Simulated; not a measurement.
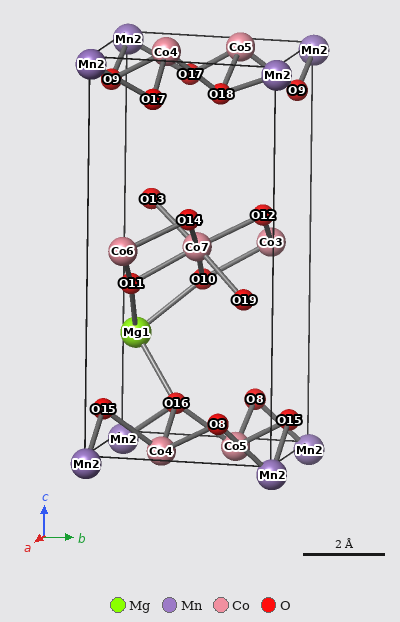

The input geometry (ball-and-stick view of the cell of the calculation, seen slightly off an axis; atoms are numbered from 1 in the order of the input). An atom can appear more than once, as a periodic image.

# Field-gradient calculation, with input and output: MgMnCo₅O₁₂ (part 1 of 3)

- system: MgMnCo₅O₁₂ (Cm, 19 atoms in the cell)
- method: DFT, PBE, plane-wave PAW, default files, scalar-relativistic, spin-polarised

The structure derives from a Materials Project entry. Figures and captions count atoms from 1; the log counts them from 0 in places.

The input:
```yaml
crystal:
  lattice:
    - [2.44826696, -4.2422728996, 0.0]
    - [2.44826696, 4.2422728996, 0.0]
    - [-1.311087633, 0.0, 9.8242673598]
  atoms:
    - { symbol: Mg, position: [0.08579024, 0.08579024, 0.25459662] }
    - { symbol: Mn, position: [0.00892742, 0.00892742, 0.98138291] }
    - { symbol: Co, position: [0.15523933, 0.8208637, 0.50490786], spin: 4.0 }
    - { symbol: Co, position: [0.68136317, 0.34796779, 0.00189026], spin: 4.0 }
    - { symbol: Co, position: [0.34796779, 0.68136317, 0.00189026], spin: 4.0 }
    - { symbol: Co, position: [0.8208637, 0.15523933, 0.50490786], spin: 4.0 }
    - { symbol: Co, position: [0.48930668, 0.48930668, 0.50506271], spin: 4.0 }
    - { symbol: O, position: [0.04133906, 0.72262967, 0.10169002] }
    - { symbol: O, position: [0.34042548, 0.98752973, 0.90122082] }
    - { symbol: O, position: [0.12743435, 0.44948238, 0.40067093] }
    - { symbol: O, position: [0.44948238, 0.12743435, 0.40067093] }
    - { symbol: O, position: [0.51221965, 0.84615127, 0.59585421] }
    - { symbol: O, position: [0.17929761, 0.17929761, 0.59774583] }
    - { symbol: O, position: [0.84615127, 0.51221965, 0.59585421] }
    - { symbol: O, position: [0.72262967, 0.04133906, 0.10169002] }
    - { symbol: O, position: [0.36004915, 0.36004915, 0.10155685] }
    - { symbol: O, position: [0.98752973, 0.34042548, 0.90122082] }
    - { symbol: O, position: [0.63478809, 0.63478809, 0.9010413] }
    - { symbol: O, position: [0.80502322, 0.80502322, 0.40077557] }
magnetization:
  spin_polarized: true
kpoints:
  mp_grid: { grid: [5, 5, 3] }
scf:
  occupations: { method: fermi_dirac, width: 0.02 }
hamiltonian:
  xc: pbe
  pseudopotentials: { kind: paw }
output:
  forces: true
  stress: true
  populations: true
  efg:
    quadrupole_moments_barn: { Mg: 0.1994, Mn: 0.33, Co: 0.42, O: -0.02558 }
    contact_densities: true
  write_density: true
  write_potential: true
  elf: true
  volumetric_format: npy
```

Hardware: 2 threads of Intel Xeon @ 2.50GHz (Skylake/Cascade Lake), 189 GiB of memory available, shared host.

Run as:
```bash
dft run input.yaml --threads 2 --pin off --max-ram 5120MiB --backend cpu --events-out ev --progress --plain --runs-dir out
```

What the program printed:
```
Warning: where an SCF of this run starts from atoms to list the orders of its open shells, Co (sites 2, 3, 4, 5, 6, from 0) starts with 3.00 μB on its 3d shell, in the place of the 4.00 μB that the deck gives it: its open shells can hold no more by Hund's first rule. To start from spheres of the given moment, type scf.initial_density.shell_occupations: []
Engine: dft, x86_64-unknown-linux-gnu
Pseudopotentials: kind: paw
Pseudopotential: Mg, paw, valence charge 10, recommended cutoff 420 eV (normal), Mg.paw
Pseudopotential: Mn, paw, valence charge 15, recommended cutoff 420 eV (normal), Mn.paw
Pseudopotential: Co, paw, valence charge 17, recommended cutoff 420 eV (normal), Co.paw
Pseudopotential: O, paw, valence charge 6, recommended cutoff 420 eV (normal), O.paw
Functional definition: PBE
  parameter kappa = 0.804
  parameter beta = 0.06672455060314922
  exchange = pbe_x(kappa = kappa, mu = beta*pi^2/3)
  correlation = pbe_c(beta = beta)
Crystal: 19 atoms, lattice volume = 204.074 Å³
Basis set: ecut = 420 eV, 3983 PW (Γ), exchange–correlation on 72×72×144 points (8 copies of the dense FFT grid, shifted against one another)
Bands: 122, of which v1, the nominal top of the filled ones, is band 91 counted from 1 (90 counted from 0)
Symmetry: 2 space group operations
Space group: Cm (ITA 8), of the structure as read, at distance tolerance 5.9e-5 Å
Magnetic group: BNS 8.32 (UNI 39), of the structure as read, at distance tolerance 5.9e-5 Å
k-points: 24 of 75 (time reversal used)
Non-local potential: Mg, projectors of the file, l = 0: 3, l = 1: 2, l = 2: 1
Non-local potential: Mn, projectors of the file, l = 0: 3, l = 1: 2, l = 2: 3, l = 3: 1
Non-local potential: Co, projectors of the file, l = 0: 3, l = 1: 2, l = 2: 3, l = 3: 1
Non-local potential: O, projectors of the file, l = 0: 2, l = 1: 2, l = 2: 1
PAW form: soft (Blöchl's): semilocal exchange-correlation on the pseudo side does not see the compensation charge
PAW one-centre angular grid: Mg, 110 points (default); XC on 64 Gauss nodes
PAW one-centre angular grid: Mn, 590 points (default); XC on 64 Gauss nodes
PAW one-centre angular grid: Co, 590 points (default); XC on 64 Gauss nodes
PAW one-centre angular grid: O, 110 points (default); XC on 64 Gauss nodes
Initial density: superposition of atomic densities (chi_scale 0.1, normalization cell, long waves kept (reshape's long-wave potential 0.80 eV rms))
Starting moments: Σ|m| = 20 μB on 5 of 19 sites
Initial wavefunctions: pseudopotential atomic-orbital guess
Functional: x = pbe(κ = 0.804, μ = 0.2195149727645171), c = pbe(β = 0.06672455060314922)
SCF iter   1: F=—  HF=-38255.594018 eV  |F-HF|=—  |Δ(HF+E_count)|=         —  Δρ=2.19e-1 (↑1.48e-1 ↓2.19e-1)  dr2=6.39e1  dr2_m=5.39e1  M=5.980 μB ∫|m|=6.590 μB  β_m=0.30  ethr=3.10e-3  ⟨swp⟩=6.4  Hψ=23112  notcnv=0  defer=38
Mixer restart at iter 1: flushing history
preconditioner: auto → Resta (q_TF=auto, 2.677 Å⁻¹)  ε∞=6.4  [insulator: Δε(μ)=0.127 eV  Ē_g=12.583 eV  σ=0.020 eV  W_gap=0.92  n_scr=62 (ndim 8)  ℏωp=29.2 eV  f_vac=0.129  D(μ)=1.46/eV (n_scr^D=2)  ε∞_Penn≈6.4]
spin=Collinear: Resta preconditioning applied to the charge; magnetization (m = ρ↑ − ρ↓) channel mixes plain (no charge-response kernel on spin).
SCF iter   2: F=—  HF=-38258.433999 eV  |F-HF|=—  |Δ(HF+E_count)|=    2.84e0  Δρ=1.31e-1 (↑1.31e-1 ↓1.30e-1)  dr2=6.47e0  dr2_m=2.96e1  M=6.000 μB ∫|m|=6.504 μB  β_m=0.49  ethr=3.10e-3  ⟨swp⟩=3.1  Hψ=12348  notcnv=0  defer=768
preconditioner: auto → Kerker (q_TF=auto, 2.677 Å⁻¹)  [metal: Δε(μ)=0.027 eV  Ē_g=12.859 eV  σ=0.020 eV  W_gap=0.31  n_scr=62 (ndim 8)  ℏωp=29.2 eV  f_vac=0.132  D(μ)=15.52/eV (n_scr^D=166)]
spin=Collinear: Kerker preconditioning applied to the charge; magnetization (m = ρ↑ − ρ↓) channel mixes plain (no charge-response kernel on spin).
SCF iter   3: F=—  HF=-38256.893861 eV  |F-HF|=—  |Δ(HF+E_count)|=    1.54e0  Δρ=7.81e-2 (↑5.05e-2 ↓7.81e-2)  dr2=9.05e0  dr2_m=6.53e0  M=5.996 μB ∫|m|=6.330 μB  β_m=0.62  ethr=3.10e-3  ⟨swp⟩=3.0  Hψ=9896  notcnv=0  defer=768
SCF iter   4: F=—  HF=-38256.906269 eV  |F-HF|=—  |Δ(HF+E_count)|=   1.24e-2  Δρ=2.06e-2 (↑1.10e-2 ↓2.06e-2)  dr2=4.21e0  dr2_m=2.05e-1  M=6.000 μB ∫|m|=6.157 μB  β_m=0.68  ethr=3.10e-3  ⟨swp⟩=2.2  Hψ=8982  notcnv=0  defer=768
SCF iter   5: F=—  HF=-38256.734674 eV  |F-HF|=—  |Δ(HF+E_count)|=   1.72e-1  Δρ=1.26e-2 (↑1.20e-2 ↓1.26e-2)  dr2=1.17e0  dr2_m=3.81e-2  M=6.000 μB ∫|m|=6.193 μB  β_m=0.60  ethr=2.31e-3  ⟨swp⟩=2.0  Hψ=7447  notcnv=0  defer=768
SCF iter   6: F=—  HF=-38256.649703 eV  |F-HF|=—  |Δ(HF+E_count)|=   8.50e-2  Δρ=4.56e-3 (↑4.56e-3 ↓3.55e-3)  dr2=4.60e-1  dr2_m=1.03e-2  M=6.000 μB ∫|m|=6.196 μB  β_m=0.77  ethr=6.41e-4  ⟨swp⟩=2.0  Hψ=7276  notcnv=0  defer=768
SCF iter   7: F=—  HF=-38256.643976 eV  |F-HF|=—  |Δ(HF+E_count)|=   5.73e-3  Δρ=1.61e-2 (↑3.39e-3 ↓1.61e-2)  dr2=6.83e-1  dr2_m=1.18e-1  M=6.000 μB ∫|m|=6.232 μB  β_m=0.85  ethr=2.53e-4  ⟨swp⟩=2.5  Hψ=9431  notcnv=0  defer=768
SCF iter   8: F=—  HF=-38256.655865 eV  |F-HF|=—  |Δ(HF+E_count)|=   1.19e-2  Δρ=6.97e-3 (↑3.91e-3 ↓6.97e-3)  dr2=2.24e-1  dr2_m=3.29e-2  M=6.000 μB ∫|m|=6.229 μB  β_m=0.78  ethr=2.53e-4  ⟨swp⟩=2.0  Hψ=7291  notcnv=0  defer=768
SCF iter   9: F=—  HF=-38256.639945 eV  |F-HF|=—  |Δ(HF+E_count)|=         —  Δρ=1.41e-3 (↑1.39e-3 ↓1.41e-3)  dr2=1.87e-2  dr2_m=2.37e-3  M=6.000 μB ∫|m|=6.220 μB  β_m=0.78  ethr=1.23e-4  ⟨swp⟩=2.0  Hψ=7438  notcnv=0  defer=768
SCF iter  10: F=—  HF=-38256.641120 eV  |F-HF|=—  |Δ(HF+E_count)|=   1.18e-3  Δρ=9.55e-4 (↑6.99e-4 ↓9.55e-4)  dr2=9.48e-3  dr2_m=4.20e-4  M=6.000 μB ∫|m|=6.220 μB  β_m=0.89  ethr=1.03e-5  ⟨swp⟩=2.0  Hψ=7332  notcnv=0  defer=768
SCF iter  11: F=—  HF=-38256.643488 eV  |F-HF|=—  |Δ(HF+E_count)|=   2.37e-3  Δρ=1.28e-3 (↑1.08e-3 ↓1.28e-3)  dr2=9.64e-3  dr2_m=1.23e-4  M=6.000 μB ∫|m|=6.220 μB  β_m=0.70  ethr=5.21e-6  ⟨swp⟩=2.0  Hψ=10800  notcnv=0  defer=768
SCF iter  12: F=—  HF=-38256.643058 eV  |F-HF|=—  |Δ(HF+E_count)|=   4.30e-4  Δρ=2.36e-4 (↑2.21e-4 ↓2.36e-4)  dr2=5.53e-4  dr2_m=1.31e-5  M=6.000 μB ∫|m|=6.219 μB  β_m=0.75  ethr=5.21e-6  ⟨swp⟩=2.2  Hψ=8251  notcnv=0  defer=768
SCF iter  13: F=—  HF=-38256.643268 eV  |F-HF|=—  |Δ(HF+E_count)|=   2.10e-4  Δρ=1.31e-4 (↑1.31e-4 ↓1.15e-4)  dr2=1.86e-4  dr2_m=6.20e-6  M=6.000 μB ∫|m|=6.219 μB  β_m=0.88  ethr=3.04e-7  ⟨swp⟩=2.0  Hψ=8322  notcnv=0  defer=768
SCF iter  14: F=—  HF=-38256.643284 eV  |F-HF|=—  |Δ(HF+E_count)|=   1.59e-5  Δρ=8.89e-5 (↑4.05e-5 ↓8.89e-5)  dr2=6.38e-5  dr2_m=2.46e-6  M=6.000 μB ∫|m|=6.219 μB  β_m=0.89  ethr=1.02e-7  ⟨swp⟩=2.0  Hψ=8759  notcnv=0  defer=768
SCF iter  15: F=—  HF=-38256.643322 eV  |F-HF|=—  |Δ(HF+E_count)|=   3.82e-5  Δρ=8.28e-5 (↑4.50e-5 ↓8.28e-5)  dr2=3.27e-5  dr2_m=9.41e-7  M=6.000 μB ∫|m|=6.219 μB  β_m=0.77  ethr=3.50e-8  ⟨swp⟩=2.0  Hψ=6540  notcnv=0  defer=768
SCF iter  16: F=—  HF=-38256.643322 eV  |F-HF|=—  |Δ(HF+E_count)|=   2.68e-7  Δρ=4.89e-5 (↑2.99e-5 ↓4.89e-5)  dr2=1.38e-5  dr2_m=5.27e-7  M=6.000 μB ∫|m|=6.219 μB  β_m=0.68  ethr=1.80e-8  ⟨swp⟩=2.0  Hψ=8938  notcnv=0  defer=768
SCF iter  17: F=—  HF=-38256.643322 eV  |F-HF|=—  |Δ(HF+E_count)|=   4.78e-7  Δρ=1.37e-5 (↑1.37e-5 ↓1.05e-5)  dr2=3.62e-6  dr2_m=5.98e-8  M=6.000 μB ∫|m|=6.219 μB  β_m=0.72  ethr=7.56e-9  ⟨swp⟩=2.0  Hψ=6578  notcnv=0  defer=768
SCF iter  18: F=—  HF=-38258.471236 eV  |F-HF|=—  |Δ(HF+E_count)|=         —  Δρ=8.08e-2 (↑8.07e-2 ↓8.08e-2)  dr2=2.66e-2  dr2_m=1.22e1  M=0.001 μB ∫|m|=5.769 μB  β_m=1.00  ethr=1.99e-9  ⟨swp⟩=2.4  Hψ=7753  notcnv=0  defer=768
Mixer restart at iter 18: flushing history
SCF iter  19: F=—  HF=-38256.758116 eV  |F-HF|=—  |Δ(HF+E_count)|=    1.71e0  Δρ=4.50e-3 (↑3.63e-3 ↓4.50e-3)  dr2=1.40e-2  dr2_m=2.72e-2  M=0.000 μB ∫|m|=5.892 μB  β_m=0.72  ethr=2.75e-5  ⟨swp⟩=3.1  Hψ=13051  notcnv=0  defer=768
SCF iter  20: F=—  HF=-38256.759656 eV  |F-HF|=—  |Δ(HF+E_count)|=   1.54e-3  Δρ=2.53e-3 (↑2.53e-3 ↓1.26e-3)  dr2=1.44e-2  dr2_m=4.06e-3  M=0.000 μB ∫|m|=5.916 μB  β_m=0.79  ethr=7.67e-6  ⟨swp⟩=2.0  Hψ=11712  notcnv=0  defer=768
SCF iter  21: F=—  HF=-38256.760954 eV  |F-HF|=—  |Δ(HF+E_count)|=   1.30e-3  Δρ=2.70e-3 (↑2.70e-3 ↓1.51e-3)  dr2=1.77e-2  dr2_m=2.18e-3  M=0.000 μB ∫|m|=5.933 μB  β_m=0.64  ethr=7.67e-6  ⟨swp⟩=2.0  Hψ=10862  notcnv=0  defer=768
SCF iter  22: F=—  HF=-38256.758694 eV  |F-HF|=—  |Δ(HF+E_count)|=   2.26e-3  Δρ=2.71e-4 (↑2.71e-4 ↓2.65e-4)  dr2=6.72e-4  dr2_m=4.51e-5  M=0.000 μB ∫|m|=5.940 μB  β_m=0.62  ethr=7.67e-6  ⟨swp⟩=2.0  Hψ=10800  notcnv=0  defer=768
SCF iter  23: F=—  HF=-38256.758641 eV  |F-HF|=—  |Δ(HF+E_count)|=   5.32e-5  Δρ=2.78e-4 (↑2.78e-4 ↓1.92e-4)  dr2=2.50e-4  dr2_m=5.20e-5  M=0.000 μB ∫|m|=5.941 μB  β_m=0.81  ethr=3.70e-7  ⟨swp⟩=2.4  Hψ=9664  notcnv=0  defer=768
SCF iter  24: F=—  HF=-38256.758679 eV  |F-HF|=—  |Δ(HF+E_count)|=   3.81e-5  Δρ=1.91e-4 (↑1.91e-4 ↓7.75e-5)  dr2=1.53e-4  dr2_m=8.41e-6  M=0.000 μB ∫|m|=5.940 μB  β_m=0.66  ethr=1.37e-7  ⟨swp⟩=2.0  Hψ=9532  notcnv=0  defer=768
SCF iter  25: F=—  HF=-38256.758657 eV  |F-HF|=—  |Δ(HF+E_count)|=   2.23e-5  Δρ=4.45e-5 (↑4.45e-5 ↓3.16e-5)  dr2=2.95e-5  dr2_m=4.27e-7  M=0.000 μB ∫|m|=5.941 μB  β_m=0.79  ethr=8.41e-8  ⟨swp⟩=2.0  Hψ=9448  notcnv=0  defer=768
SCF iter  26: F=—  HF=-38256.758659 eV  |F-HF|=—  |Δ(HF+E_count)|=   2.24e-6  Δρ=5.87e-5 (↑5.87e-5 ↓2.98e-5)  dr2=3.07e-5  dr2_m=7.18e-7  M=0.000 μB ∫|m|=5.941 μB  β_m=0.90  ethr=1.62e-8  ⟨swp⟩=1.0  Hψ=5914  notcnv=0  defer=768
SCF iter  27: F=—  HF=-38256.758658 eV  |F-HF|=—  |Δ(HF+E_count)|=   1.19e-6  Δρ=1.59e-5 (↑1.59e-5 ↓9.49e-6)  dr2=4.32e-6  dr2_m=5.52e-8  M=0.000 μB ∫|m|=5.941 μB  β_m=0.93  ethr=1.62e-8  ⟨swp⟩=1.3  Hψ=5876  notcnv=0  defer=768
SCF iter  28: F=—  HF=-38256.758657 eV  |F-HF|=—  |Δ(HF+E_count)|=   1.31e-7  Δρ=2.45e-5 (↑2.45e-5 ↓7.60e-6)  dr2=3.04e-6  dr2_m=1.77e-7  M=0.000 μB ∫|m|=5.941 μB  β_m=0.97  ethr=2.37e-9  ⟨swp⟩=1.1  Hψ=5930  notcnv=0  defer=768
SCF iter  29: F=—  HF=-38256.758658 eV  |F-HF|=—  |Δ(HF+E_count)|=   9.91e-8  Δρ=2.32e-5 (↑2.32e-5 ↓9.69e-6)  dr2=2.76e-6  dr2_m=9.62e-8  M=0.000 μB ∫|m|=5.941 μB  β_m=0.71  ethr=1.67e-9  ⟨swp⟩=1.6  Hψ=5902  notcnv=0  defer=768
SCF iter  30: F=—  HF=-38256.758657 eV  |F-HF|=—  |Δ(HF+E_count)|=   1.87e-7  Δρ=1.17e-5 (↑1.17e-5 ↓5.47e-6)  dr2=8.46e-7  dr2_m=2.41e-8  M=0.000 μB ∫|m|=5.941 μB  β_m=0.59  ethr=1.52e-9  ⟨swp⟩=2.0  Hψ=6513  notcnv=0  defer=768
SCF iter  31: F=—  HF=-38256.758657 eV  |F-HF|=—  |Δ(HF+E_count)|=   4.12e-8  Δρ=7.18e-6 (↑7.18e-6 ↓1.95e-6)  dr2=2.42e-7  dr2_m=1.87e-8  M=0.000 μB ∫|m|=5.941 μB  β_m=0.80  ethr=4.65e-10  ⟨swp⟩=2.0  Hψ=6494  notcnv=0  defer=768
SCF iter  32: F=—  HF=-38256.758657 eV  |F-HF|=—  |Δ(HF+E_count)|=   1.47e-9  Δρ=3.05e-6 (↑3.03e-6 ↓3.05e-6)  dr2=1.01e-7  dr2_m=5.42e-10  M=0.000 μB ∫|m|=5.941 μB  β_m=0.73  ethr=1.33e-10  ⟨swp⟩=2.2  Hψ=7640  notcnv=0  defer=768
SCF iter  33: F=—  HF=-38256.758657 eV  |F-HF|=—  |Δ(HF+E_count)|=  7.57e-10  Δρ=7.01e-6 (↑7.01e-6 ↓3.44e-6)  dr2=1.68e-7  dr2_m=8.90e-9  M=0.000 μB ∫|m|=5.941 μB  β_m=0.65  ethr=5.55e-11  ⟨swp⟩=2.0  Hψ=10084  notcnv=0  defer=768
SCF iter  34: F=-38256.758657 eV  HF=-38256.758657 eV  |F-HF|=2.00e-8  |Δ(HF+E_count)|=   8.02e-9  Δρ=2.61e-6 (↑2.61e-6 ↓1.04e-6)  dr2=2.48e-8  dr2_m=1.49e-9  M=0.000 μB ∫|m|=5.941 μB  ethr=5.49e-11  ⟨swp⟩=16.2  Hψ=42496  notcnv=0
SCF 1 converged in 34 iterations: F = -38256.758657 eV  dr2 = 2.48e-8
  greatest PAW one-centre occupation: 1.001 electrons in one spin orbital (limit 2), on the Co atom at site 5 (counted from 0), in its partial waves of l = 0
SCF converged after 34 iterations
Magnetization: 0.0000 μB (91.0000 up, 91.0000 down)
Absolute magnetization: 5.9697 μB (∫|ρ↑−ρ↓|, with the PAW one-centre terms)
Spin contamination: 2.7762 ħ² per cell (⟨S²⟩ above its minimum at these occupations)
```

Run time: the run behind this (19 atoms in its input) took 7.9 min on 2 threads of Intel Xeon at 2.5 GHz (Skylake/Cascade Lake). The machine was shared, and the program was a development build.
